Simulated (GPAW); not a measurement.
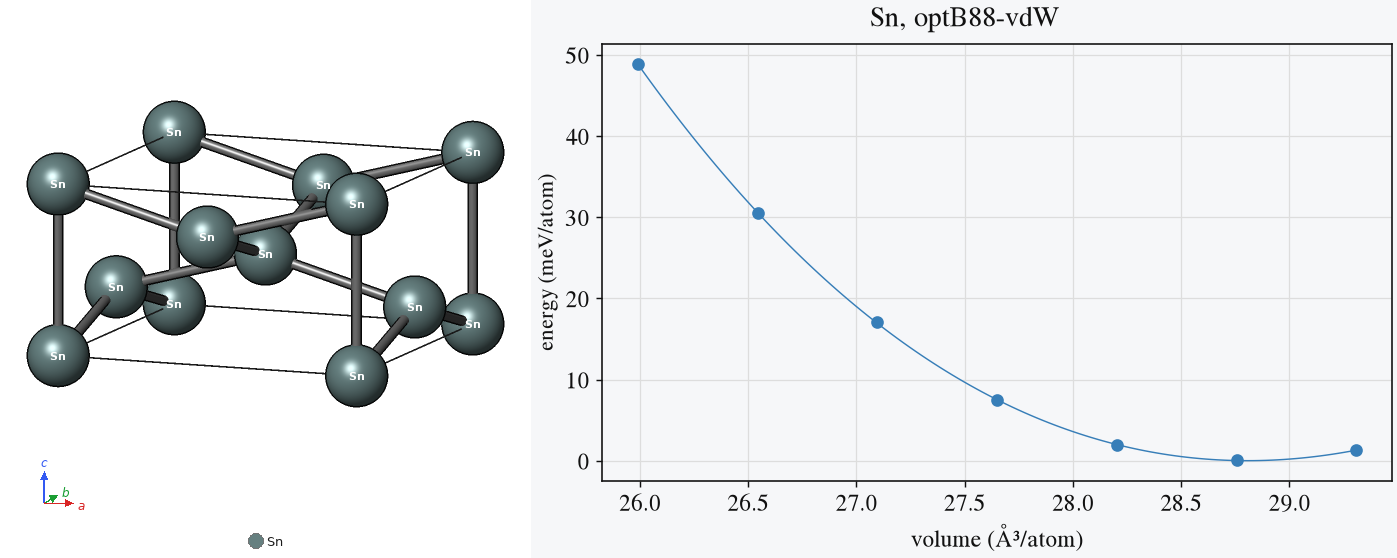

The picture above shows the energy against volume for Sn, space group I4_1/amd (No. 141). The conventional cell is drawn beside the plot.

The given structure:
```
Sn
1.0
    -2.94014    2.94014    1.59930
     2.94014   -2.94014    1.59930
     2.94014    2.94014   -1.59930
Sn
2
Cartesian
  0.0000 0.0000 0.0000
  0.0000 2.9401 0.7997
```

Computed with GPAW 26.7.0: PAW DFT in plane waves, on a grid or in atomic orbitals, no spin polarisation; energies at scaled volumes of the given cell, shape and fractions fixed, counted from the fit's minimum, third-order Birch-Murnaghan fit. Level: optB88-vdW.

| setting | value |
| --- | --- |
| k mesh | 7×7×7 |
| occupations | Fermi–Dirac |
| smearing width | 0.05 eV |
| potentials | GPAW PAW data sets (gpaw data 1.2.1) |
| wave cutoff | 600 eV |
| program settings | basis pw |

This calculation gives: equilibrium volume 28.81 Å³/atom and bulk modulus 48.7 GPa.

Now the level changes from optB88-vdW to BEEF-vdW. Predict the effect.

The equilibrium volume rises from 28.81 to 29.26 Å³/atom (+1.6 %) and the bulk modulus falls from 48.7 to 42.4 GPa (−13 %).

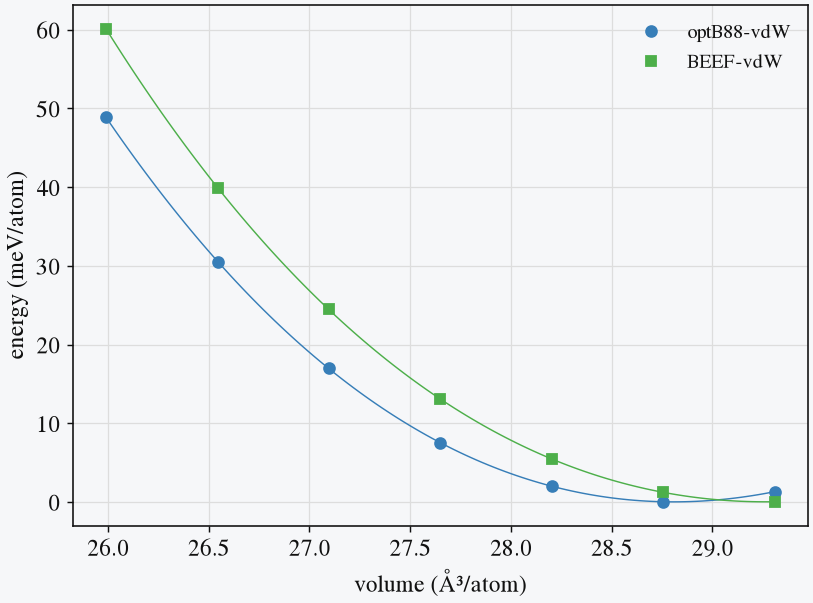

The two results together.

For optB88-vdW, limits of the calculation: shape and atomic fractions are frozen while scaling, which makes layered, chain and framework solids too stiff.

For BEEF-vdW, limits of the calculation: the fit and the printed pressures don't fully agree, or the minimum lies near the end of the range; shape and atomic fractions are frozen while scaling, which makes layered, chain and framework solids too stiff.

V0 and the bulk modulus come from third-order Birch–Murnaghan fits.

Wall-clock times with 2 atoms in the input: BEEF-vdW equation of state, 4.1 min; optB88-vdW equation of state, 4.2 min. They ran on one thread of Arm Neoverse V1. The times give a sense of scale, and aren't a controlled comparison. The hosts were shared with other jobs.
